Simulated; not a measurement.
# Electron–phonon scattering in Zr2Fe (I4/mcm), part 2 of 3

Wanted: the electron–phonon coupling λ, α²F(ω) and the phonon-limited resistivity of Zr2Fe (I4/mcm), on meshes from cheap to dear.

DFT PBEsol, scalar-relativistic, plane waves, PAW; PAW set soft_1.

So far. Step 2 (Relaxing cell and atoms): The largest force is now 1.5e-5 eV/Å and the largest stress component 0.011 GPa. Step 3 (Tight relaxation): The largest force is now 5.1e-6 eV/Å and the largest stress component 0.0023 GPa, small enough for phonons. The relaxed cell has a = 6.181, c = 5.644 Å (conventional setting).

## Step 4: Phonons: q 2×2×2, k 4×4×4

Couplings are defined for a stable lattice alone, so phonons come first.

input.yaml reads:

```yaml
crystal:
  lattice:
    - [-3.0904594905, 3.0904594905, 2.822095778]
    - [3.0904594905, -3.0904594905, 2.822095778]
    - [3.0904594905, 3.0904594905, -2.822095778]
  atoms:
    - { symbol: Zr, position: [0.6793906651, 0.1793906651, 0.8587813301] }
    - { symbol: Zr, position: [0.1793906651, 0.3206093349, 0.5] }
    - { symbol: Zr, position: [0.3206093349, 0.8206093349, 0.1412186699] }
    - { symbol: Zr, position: [0.8206093349, 0.6793906651, 0.5] }
    - { symbol: Fe, position: [0.25, 0.25, 0.0] }
    - { symbol: Fe, position: [0.75, 0.75, 0.0] }
kpoints:
  mp_grid: { grid: [4, 4, 4] }
hamiltonian:
  xc: pbesol
  pseudopotentials: { kind: paw, paw: { folder: soft_1 }, xc_functional: pbe }
scf:
  occupations: { method: methfessel_paxton, width: 0.2 }
output:
  eigenvalues: true
phonons:
  method: dfpt
  qmesh: [2, 2, 2]
  temperatures: { t_max: 1000, t_step: 50 }
  qpath:
    path:
      - [[0.0, 0.0, 0.0], [0.0, 0.0, 0.5], [-0.5, 0.5, 0.5], [0.0, 0.0, 0.0], [0.45846704, 0.45846704, -0.45846704]]
      - [[-0.45846704, 0.54153296, 0.45846704], [-0.5, 0.5, 0.5]]
      - [[0.0, 0.0, 0.5], [0.25, 0.25, 0.25], [0.0, 0.5, 0.0], [0.0, 0.0, 0.0]]
    npoints: 10
```

Command:

```sh
$ dft run input.yaml --threads 8 --pin off --max-ram 20480MiB --backend cpu --events-out ev --progress --plain --runs-dir out
```

Numbers of over 12 decimals in the logs are rounded to 6 here.

Output:

```text
Warning: phonons: the dynamical matrix that this run interpolates holds no multipole term above the dipole-dipole one, and a site of this crystal is no centre of inversion, so its interpolated transverse optical and acoustic branches and sound speeds can stay off near Gamma, and the density of states and the thermodynamics with them. What a run solves at a wave vector of phonons.qpoints, Gamma apart, where the deck admits one, is free of this, and under fd what a larger phonons.supercell samples
[...]
Crystal: 6 atoms, lattice volume = 107.815 Å³
Basis set: ecut = 420 eV, 2105 PW (Γ), exchange–correlation on 72×72×72 points (8 copies of the dense FFT grid, shifted against one another)
Bands: 48, of which v1, the nominal top of the filled ones, is band 40 counted from 1 (39 counted from 0)
Symmetry: 16 space group operations
k-points: 13 of 64
[...]
SCF iter   1: F=—  HF=-25415.340007 eV  |F-HF|=—  |Δ(HF+E_count)|=         —  Δρ=1.42e-1  dr2=1.78e1  ethr=3.10e-3  ⟨swp⟩=4.6  Hψ=2013  notcnv=0
[...]
SCF iter  12: F=-25413.430878 eV  HF=-25413.430878 eV  |F-HF|=3.64e-12  |Δ(HF+E_count)|=    0.00e0  S|Δr|=    0.00e0  Δρ=2.20e-8  dr2=5.50e-13  ethr=1.00e-12  ⟨swp⟩=7.6  Hψ=2635  notcnv=0
SCF 1 converged in 12 iterations: F = -25413.430878 eV  dr2 = 5.50e-13
[...]
SCF iter   4: F=-25413.430878 eV  HF=-25413.430878 eV  |F-HF|=7.28e-12  |Δ(HF+E_count)|=  7.28e-12  S|Δr|=    0.00e0  Δρ=9.48e-8  dr2=9.33e-12  ethr=1.00e-12  ⟨swp⟩=1.5  Hψ=1327  notcnv=0
SCF 2 converged in 4 iterations: F = -25413.430878 eV  dr2 = 9.33e-12
phonons: the bands overlap, so this run is a metal and interpolates without the dipole-dipole term. If the crystal is really an insulator or semiconductor, its LO-TO splitting is missing
NSCF: frozen V_eff on 13 k-points
[...]
DFPT response loops at q = (0, 0, 0) (fractional): preconditioner auto → Kerker (q_TF=auto, 2.596 Å⁻¹) (partly filled bands, converged f_vac=0.000); β = 1.00, the filter's whole step (`scf.mixing.beta` (0.50) is not read by the response loops under this deck's `scf.mixing.preconditioner`; to damp them name `kerker` or `kerker_dos`, under which they read `scf.mixing.beta`, and type it under 1.00, their step now; both keys bind the ground state too); Broyden in place of MSR1
[...]
SCF converged after 12 iterations
Stability not checked: this state was not tested for a lower state beside it, because cold or Methfessel-Paxton smearing, or corrected tetrahedra, fill the levels in a way that the test cannot read (fill_not_monotonic; see scf.lower_state_search)
Free energy (F): -25413.430878 eV
[...]
Internal energy: -25413.450971 eV  (E = F + TS)
E sigma→0 (E₀):  -25413.435901 eV
Entropy (-TS):   0.020093 eV (3.349 meV/atom)
Fermi energy:    15.708781 eV
[...]
--- Band table (eV; the first three rows and the last of 13) ---
  k-point 0: bands = [... 36 lower, 15.4150, 15.4150, 15.8507, 16.5942, 16.5942, 16.7227, 16.7850, 16.7971, ... 4 higher]
  k-point 1: bands = [... 36 lower, 15.1392, 15.3838, 15.5969, 15.9504, 16.0831, 16.1720, 16.4017, 16.5016, ... 4 higher]
  k-point 2: bands = [... 36 lower, 14.9111, 15.0664, 15.1363, 15.6225, 16.1668, 16.1906, 16.3997, 16.4336, ... 4 higher]
  k-point 12: bands = [... 36 lower, 14.3261, 14.8637, 15.0830, 15.7477, 15.7477, 16.0177, 16.1110, 17.0631, ... 4 higher]
--- Phonons (Γ-DFPT): 4 representative perturbations + reference (Σ response iterations 12) ---
  ASR residual: 2.081e-5 → 0.000e0 eV/Å²; symmetrization residual: 1.994e-6 eV/Å²
  ASR residual per site (eV/Å²): 1.98e-5 1.98e-5 1.98e-5 1.98e-5 2.08e-5 2.08e-5
  Γ frequencies (cm⁻¹): 0.00 0.00 0.00 80.13 122.03 128.43 128.43 161.86 171.37 184.04 184.04 185.08 185.84 185.84 198.34 198.34 199.10 259.59
--- Phonons (arbitrary-q DFPT): 4 irreducible q on the 2×2×2 mesh ---
  q = [0.0000, 0.0000, 0.0000] (star 1, of the zone-centre solve; hermiticity 4.58e-7, symmetrization 5.51e-13): -0.00 -0.00 0.00 80.13 122.03 128.43 128.43 161.86 171.37 184.04 184.04 185.08 185.84 185.84 198.34 198.34 199.10 259.59
  q = [0.0000, 0.0000, -0.5000] (star 2, 6 solved perturbations in 126 linear systems a pass and spin channel, the states on 36 of 64 k-point pairs; hermiticity 1.81e-5, symmetrization 5.91e-6): 66.48 68.88 84.85 93.89 118.80 125.32 142.50 157.61 168.23 175.57 181.41 185.57 187.48 192.52 192.91 193.47 208.21 251.06
[...]
sum rule: each row above includes the acoustic sum rule's correction from the zone centre's row sums; it moved no ω² by more than (0.32 cm⁻¹)²
  mesh force constants: q→R imaginary residual 1.10e-17; ASR residual 2.081e-5 → 0.000e0 eV/Å²; symmetrization residual 6.217e-15 eV/Å²
  interpolated dispersion: 83 rows × 18 modes
  density of states and harmonic sums: on the 16×16×14 q-mesh, interpolated from the force constants of a 2×2×2 supercell (no non-analytic term)
  largest difference from the sums on the solved wave vectors: F 9.13e-2 eV, S 1.24e-4 and C_V 3.22e-5 eV/K
  zero-point energy: 0.176598 eV/cell   skipped modes (ω ≤ 0): 3   left out of the sums: 4.65e-5 of the cell's modes: C_V's classical limit lies that fraction below 3 k_B per atom; for a crystal, a wire or a layer, F and S can be off by more, and a phonons.interpolated_qmesh denser along its periods is the remedy for the sampling
```

Elapsed: 61 s, on 8 threads of Arm Neoverse V1, shared host; peak memory 1.1 GiB.

In the SCF lines HF is the Harris–Foulkes energy and dr2 the Hartree energy of the density residual, in eV; the loop may stop once dr2 is under the threshold and the program's other checks hold. Hψ counts applications of the Hamiltonian.

This step gave:

| Property | Result |
| --- | --- |
| zero point energy | 0.1766 eV/cell |
| share of imaginary modes in the plain interpolation between solved wavevectors | 0 |
| highest frequency, solved or plainly interpolated | 259.6 cm⁻¹ |
| Debye temperature (second moment) | 307 K |

Solved on the 2×2×2 mesh alone; all other wavevectors are interpolated. The phonon branches at the labelled points (cm⁻¹):

```tsv
point	branch 1	branch 2	branch 3	branch 4	branch 15	branch 16	branch 17	branch 18
Γ	0	0	0	80	198	198	199	260
X	66	69	85	94	193	194	208	251
M	78	97	97	102	200	208	213	248
Γ	0	0	0	80	198	198	199	260
Z	78	93	93	106	200	206	213	248
jump to Z0	78	93	93	106	200	206	213	248
M	78	97	97	102	200	208	213	248
jump to X	66	69	85	94	193	194	208	251
P	105	105	110	110	203	203	220	220
N	85	85	112	112	203	203	221	221
Γ	0	0	0	80	198	198	199	260
```

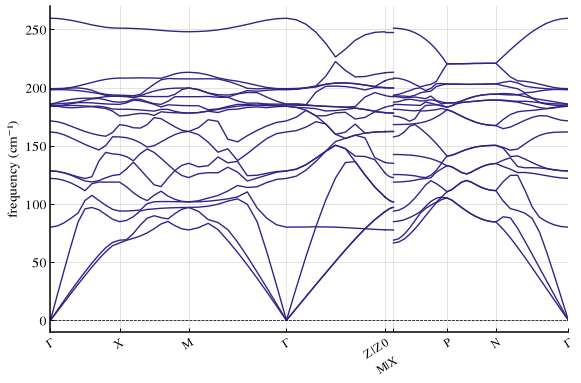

Phonon branches along the path.

Among the solved wavevectors the lowest mode, translations apart, is 66.5 cm⁻¹, so these are real on this k mesh.

## Step 5: Coupling and resistivity: q 2×2×2, k 4×4×4, scattering 8×8×8

A first run on coarse meshes.

Edit input.yaml of step 4 so:

```diff
@@ -31 +31,6 @@
     npoints: 10
+  electrical_resistivity:
+    mesh: [8, 8, 8]
+    temperatures: [20.0, 50.0, 80.0, 100.0, 150.0, 200.0, 273.0, 300.0, 400.0, 500.0, 600.0, 800.0]
+  superconductivity: { mesh: [8, 8, 8], eliashberg_equations: false }
+  electron_occupations: "off"
```

Output:

```text
[...]
Crystal: 6 atoms, lattice volume = 107.815 Å³
Basis set: ecut = 420 eV, 2105 PW (Γ), exchange–correlation on 72×72×72 points (8 copies of the dense FFT grid, shifted against one another)
Bands: 48, of which v1, the nominal top of the filled ones, is band 40 counted from 1 (39 counted from 0)
Symmetry: 16 space group operations
k-points: 13 of 64
[...]
SCF iter   1: F=—  HF=-25415.340007 eV  |F-HF|=—  |Δ(HF+E_count)|=         —  Δρ=1.42e-1  dr2=1.78e1  ethr=3.10e-3  ⟨swp⟩=4.6  Hψ=2013  notcnv=0
[...]
SCF iter  12: F=-25413.430878 eV  HF=-25413.430878 eV  |F-HF|=3.64e-12  |Δ(HF+E_count)|=    0.00e0  S|Δr|=    0.00e0  Δρ=2.20e-8  dr2=5.50e-13  ethr=1.00e-12  ⟨swp⟩=7.6  Hψ=2635  notcnv=0
SCF 1 converged in 12 iterations: F = -25413.430878 eV  dr2 = 5.50e-13
[...]
SCF iter   4: F=-25413.430878 eV  HF=-25413.430878 eV  |F-HF|=7.28e-12  |Δ(HF+E_count)|=  7.28e-12  S|Δr|=    0.00e0  Δρ=9.48e-8  dr2=9.33e-12  ethr=1.00e-12  ⟨swp⟩=1.5  Hψ=1327  notcnv=0
SCF 2 converged in 4 iterations: F = -25413.430878 eV  dr2 = 9.33e-12
[...]
SCF iter   1: F=—  HF=-25415.340007 eV  |F-HF|=—  |Δ(HF+E_count)|=         —  Δρ=1.42e-1  dr2=1.78e1  ethr=3.10e-3  ⟨swp⟩=4.6  Hψ=2013  notcnv=0
[...]
SCF iter  12: F=-25413.430878 eV  HF=-25413.430878 eV  |F-HF|=3.64e-12  |Δ(HF+E_count)|=    0.00e0  S|Δr|=    0.00e0  Δρ=2.23e-8  dr2=5.55e-13  ethr=1.00e-12  ⟨swp⟩=2.7  Hψ=1259  notcnv=0
SCF 3 converged in 12 iterations: F = -25413.430878 eV  dr2 = 5.55e-13
[...]
SCF converged after 12 iterations
[...]
Free energy (F): -25413.430878 eV
[...]
Internal energy: -25413.450971 eV  (E = F + TS)
E sigma→0 (E₀):  -25413.435901 eV
Entropy (-TS):   0.020093 eV (3.349 meV/atom)
Fermi energy:    15.708781 eV
[...]
--- Band table (eV; the first three rows and the last of 13) ---
  k-point 0: bands = [... 36 lower, 15.4150, 15.4150, 15.8507, 16.5942, 16.5942, 16.7227, 16.7850, 16.7971, ... 4 higher]
  k-point 1: bands = [... 36 lower, 15.1392, 15.3838, 15.5969, 15.9504, 16.0831, 16.1720, 16.4017, 16.5016, ... 4 higher]
  k-point 2: bands = [... 36 lower, 14.9111, 15.0664, 15.1363, 15.6225, 16.1668, 16.1906, 16.3997, 16.4336, ... 4 higher]
  k-point 12: bands = [... 36 lower, 14.3261, 14.8637, 15.0830, 15.7477, 15.7477, 16.0177, 16.1110, 17.0631, ... 4 higher]
[...]
ASR residual: 1.315e-5 → 0.000e0 eV/Å²; symmetrization residual: 8.909e-8 eV/Å²
  ASR residual per site (eV/Å²): 5.11e-6 5.11e-6 5.11e-6 5.11e-6 1.31e-5 1.31e-5
[...]
--- Phonons (arbitrary-q DFPT): 4 irreducible q on the 2×2×2 mesh ---
[...]
interpolated dispersion: 83 rows × 18 modes
[...]
--- Electrical resistivity: potentials and phonons of a 2×2×2 supercell ---
  scattering by harmonic phonons alone, with no dipole-dipole term; scattering by other electrons, impurities, surfaces and spin disorder is left out, and so is spin–orbit coupling
  the resistivity is that of a variational response, whose dependence on the energy is improved iteratively
  at the Fermi level of each mesh (of a tensor a third of its trace):
           mesh   spin    states/(eV spin)  plasma energy (eV)         λ      λ_tr    ħω_log (meV)
          8×8×8                     2.6100              3.7163    0.4894    0.4755          16.067
          4×4×4                     2.5280              3.1151    0.4925    0.4568          15.824
  resistivity on the deck's mesh, µΩ·cm:
     T (K)       trace/3  mesh converged            xx            yy            zz    lowest order   relaxation time
     20.00     7.5604e-2              no     6.5106e-2     6.5106e-2     9.6600e-2       1.2340e-1         8.4055e-2
     50.00      2.0549e0              no      1.7466e0      1.7466e0      2.6715e0        2.5548e0          2.1161e0
     80.00      6.3382e0              no      5.4042e0      5.4042e0      8.2061e0        7.0537e0          6.5035e0
    100.00      9.6422e0              no      8.2250e0      8.2250e0      1.2477e1        1.0357e1          9.8930e0
    150.00      1.7915e1              no      1.5272e1      1.5272e1      2.3200e1        1.8587e1          1.8377e1
    200.00      2.5829e1              no      2.2000e1      2.2000e1      3.3489e1        2.6553e1          2.6486e1
    273.00      3.6932e1              no      3.1442e1      3.1442e1      4.7912e1        3.7869e1          3.7858e1
    300.00      4.0966e1              no      3.4881e1      3.4881e1      5.3136e1        4.2013e1          4.1988e1
    400.00      5.5757e1              no      4.7564e1      4.7564e1      7.2143e1        5.7349e1          5.7139e1
    500.00      7.0585e1              no      6.0432e1      6.0432e1      9.0890e1        7.2933e1          7.2311e1
    600.00      8.5636e1              no      7.3670e1      7.3670e1      1.0957e2        8.8915e1          8.7719e1
    800.00      1.1669e2              no      1.0150e2      1.0150e2      1.4706e2        1.2215e2          1.1945e2
  mean free path at 20 K (of a tensor a third of its trace): 2415 nm by what each carries, 1781 by the Fermi surface alone
[...]
Hall coefficient in a weak field at 400 K (a third of the trace): 2.545e-10 m³/C (as a tensor it moves by 47.4 % between the two finest meshes); by each state's relaxation time: 2.563e-10 m³/C; by a constant relaxation time: 2.587e-10 m³/C
[...]
the resistivity times a path that all electrons share, by the Fermi surface of the deck's mesh alone (a third of the trace): 1.318e-15 Ω·m²
  not converged in the mesh (λ_tr; the resistivity at 20 K by 23.37 %; the resistivity at 50 K by 47.03 %; the resistivity at 80 K by 51.90 %; the resistivity at 100 K by 53.41 %; the resistivity at 150 K by 53.43 %; the resistivity at 200 K by 52.04 %; the resistivity at 273 K by 48.86 %; the resistivity at 300 K by 47.96 %; the resistivity at 400 K by 44.09 %; the resistivity at 500 K by 40.48 %; the resistivity at [...]
  vibrations of 8 cells: unjudged by the run; compare a larger repeat
  the changes of the potential over all sites missed a rigid shift's by 0.00 % (the site terms' by 0.01 %)
  between the force constants' wavevectors the phonons are obtained by Fourier interpolation alone: phonons.electron_occupations is off
--- Superconductivity: potentials and phonons of a 2×2×2 supercell ---
  pairing by harmonic phonons, in the closed forms alone; spin fluctuations are left out, and so is spin–orbit coupling
           mesh         λ    ħω_log (meV)  μ* declared at (meV)
          8×8×8    0.4894          16.067               18.512
          4×4×4    0.4925          15.824               18.233
  λ by the species' shares of the modes' patterns: Zr 0.3456, Fe 0.1437
  transition temperature on the deck's mesh (K), isotropic and anisotropic, restricted to the Fermi surface (FSR) and over the full bandwidth (FBW), and the last with the density of states resolved in a narrower window:
        μ*   McMillan   Allen–Dynes      iso. FSR      iso. FBW    aniso. FSR    aniso. FBW  narrow window
      0.08      2.783         2.847             -             -             -             -              -
      0.10      2.078         2.122             -             -             -             -              -
      0.12      1.482         1.511             -             -             -             -              -
      0.13      1.227         1.249             -             -             -             -              -
      0.14      0.999         1.016             -             -             -             -              -
      0.16      0.625         0.635             -             -             -             -              -
      0.20      0.178         0.180             -             -             -             -              -
  not judged without the Eliashberg equations: between neighbouring meshes, the two finest first, λ moves by 0.65 %
  vibrations of 8 cells: unjudged by the run; compare a larger repeat
[...]
```

The job ended after 2.4 min (8 threads; peak memory 1.4 GiB).

This step gave:

```
resistivity at 300 K                 : 40.97 μΩ cm, mean of the axes
coupling constant λ                  : 0.4894
density of states at the Fermi level : 2.61 states/eV a spin and cell
log mean phonon energy ħω_log        : 16.07 meV
transport coupling constant λ_tr     : 0.4645, 0.4645, 0.4974 (xx, yy, zz)
Drude plasma energy                  : 3.911, 3.911, 3.292 eV (xx, yy, zz)
resistivity times mean free path     : 12.48, 12.48, 14.58 × 10⁻¹⁶ Ω m² (xx, yy, zz)
second-moment phonon energy ħω₂      : 18.51 meV
```

Some points of the scattering mesh along the symmetry lines, up to three branches each (those of largest λ), at most 39 rows; the frequencies are those of the scattering step, which can differ from the solved and plainly interpolated ones; single rows converge slowly. Mode couplings:

```tsv
q1	q2	q3	branch	ħω (meV)	λ_q	half width (meV)
0	0	0.5	1	8.24	0.0844	0.047
0	0	0.5	5	14.73	0.0368	0.0654
0	0	0.5	15	23.92	0.032	0.15
-0.375	0.375	0.375	2	10.48	0.0939	0.0845
-0.375	0.375	0.375	3	12.25	0.0498	0.0614
-0.375	0.375	0.375	4	12.74	0.0618	0.0823
-0.5	0.5	0.5	1	9.64	0.299	0.228
-0.5	0.5	0.5	10	22.08	0.05	0.2
-0.5	0.5	0.5	11	22.08	0.05	0.2
0	0.5	0	1	10.49	0.048	0.0433
0	0.5	0	2	10.49	0.048	0.0433
0	0.5	0	5	16.71	0.0298	0.0682
```

By its own test the run is not converged in the mesh. λ = 0.489 and 41.0 μΩ cm at 300 K. The run's own test puts 48 % between its two finest meshes on the component of the resistivity at 300 K that moves most, so it is not converged.

## Step 6: Coupling and resistivity: q 2×2×2, k 6×6×6, scattering 8×8×8

The next rung changes the k mesh of the density and its response; the phonon self-energy between the q points, now taken in.

Edit input.yaml of step 5 so:

```diff
@@ -13,3 +13,3 @@
 kpoints:
-  mp_grid: { grid: [4, 4, 4] }
+  mp_grid: { grid: [6, 6, 6] }
 hamiltonian:
@@ -34,3 +34,2 @@
     temperatures: [20.0, 50.0, 80.0, 100.0, 150.0, 200.0, 273.0, 300.0, 400.0, 500.0, 600.0, 800.0]
-  superconductivity: { mesh: [8, 8, 8], eliashberg_equations: false }
-  electron_occupations: "off"
+  superconductivity: { mesh: [8, 8, 8] }
```

Output:

```text
[...]
Crystal: 6 atoms, lattice volume = 107.815 Å³
Basis set: ecut = 420 eV, 2105 PW (Γ), exchange–correlation on 72×72×72 points (8 copies of the dense FFT grid, shifted against one another)
Bands: 48, of which v1, the nominal top of the filled ones, is band 40 counted from 1 (39 counted from 0)
Symmetry: 16 space group operations
k-points: 30 of 216
[...]
gaps at the Fermi level over the full bandwidth under μ* = 0.1, 0.689 K: 0.258 to 0.626 meV
[...]
not converged in the mesh (the transition temperature): between neighbouring meshes, the two finest first, λ moves by 1.65 % and the anisotropic transition temperature over the full bandwidth at μ* = 0.13 by 57.48 %; converged means that the two finest part by at most 2.00 % and 5.00 %
  vibrations of 8 cells: unjudged by the run; compare a larger repeat
[...]
[key lines of the parts left out:]
SCF converged after 11 iterations
Free energy (F): -25413.391945 eV
Fermi energy:    15.680002 eV
```

Run time: 11 min. Hardware: 8 threads; peak memory 7.2 GiB; 83 min of CPU time.

Numbers from this step:

```yaml
zero_point_energy: 0.1710 eV/cell
highest_frequency_solved_or_plainly_interpolated: 253.8 cm⁻¹
debye_temperature_second_moment: 298 K
resistivity_at_300_k: 44.55 μΩ cm, mean of the axes
coupling_constant_lambda: 0.528
density_of_states_at_the_fermi_level: 2.599 states/eV a spin and cell
log_mean_phonon_energy_omega_log: 15.25 meV
transport_coupling_constant_lambda_tr: 0.5016, 0.5016, 0.5349 (xx, yy, zz)
drude_plasma_energy: 3.923, 3.923, 3.256 eV (xx, yy, zz)
resistivity_times_mean_free_path: 12.45, 12.45, 14.75 × 10⁻¹⁶ Ω m² (xx, yy, zz)
second_moment_phonon_energy_omega: 17.73 meV
```

The Eliashberg function α²F has structure finer than the step of the table below, so its rows give means over 2 meV, whole bins alone (the curve runs from 0.123 to 31.5 meV). Peaks (meV: height): α²F 11.5: 0.270, 16.2: 0.292, 20.4: 0.278, 22.1: 0.623, 23.8: 0.484, 29.7: 0.282; α²F tr 11.5: 0.259, 16.2: 0.276, 20.4: 0.268, 22.1: 0.571, 23.8: 0.465, 29.7: 0.231.

Eliashberg function α²F against phonon energy; means over each step:

```tsv
phonon energy (meV)	α²F	α²F tr
2	9.7e-4	6.5e-4
4	0.00793	0.00623
6	0.0243	0.0217
8	0.0678	0.0683
10	0.143	0.134
12	0.203	0.208
14	0.137	0.148
16	0.237	0.233
18	0.145	0.144
20	0.197	0.188
22	0.507	0.483
24	0.295	0.287
26	0.0834	0.0791
28	0.0467	0.0352
30	0.0987	0.0866
```

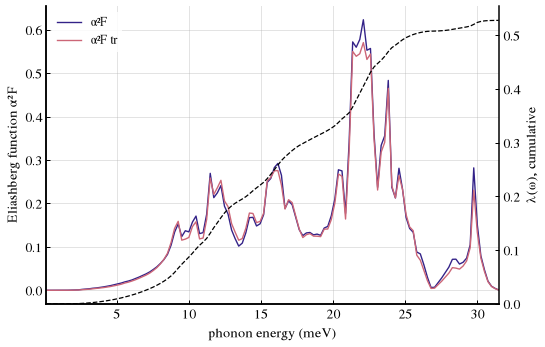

Eliashberg function α²F against phonon energy. The dashed line is the running λ.

By its own test the run is not converged in the mesh. λ = 0.528 and 44.5 μΩ cm at 300 K, against 0.489 and 41.0 in the run with q 2×2×2, k 4×4×4, scattering 8×8×8 (+7.9 % and +8.7 %). N(E_F) moves by -0.4 % and the coupling-weighted phonon energy by -4.2 %; λ goes as N/ω², which would give +8.6 % if the matrix elements stayed. The run's own test puts 48 % between its two finest meshes on the component of the resistivity at 300 K that moves most, more than that change; on the next coarser mesh the mean ρ changes by +7.3 % between the two runs, against +8.7 % on the finest.

(Part 2 of 3 ends here.)

[Logs are printed without paths, hosts, clocks, repeated set-up lines and the standing remarks that a program may print on its own settings, such as how far it seeks lower states.]

[Hosts, paths, dates, database ids (printed as entryN), source tags and the programs' standing remarks are cut or masked in the printed files.]
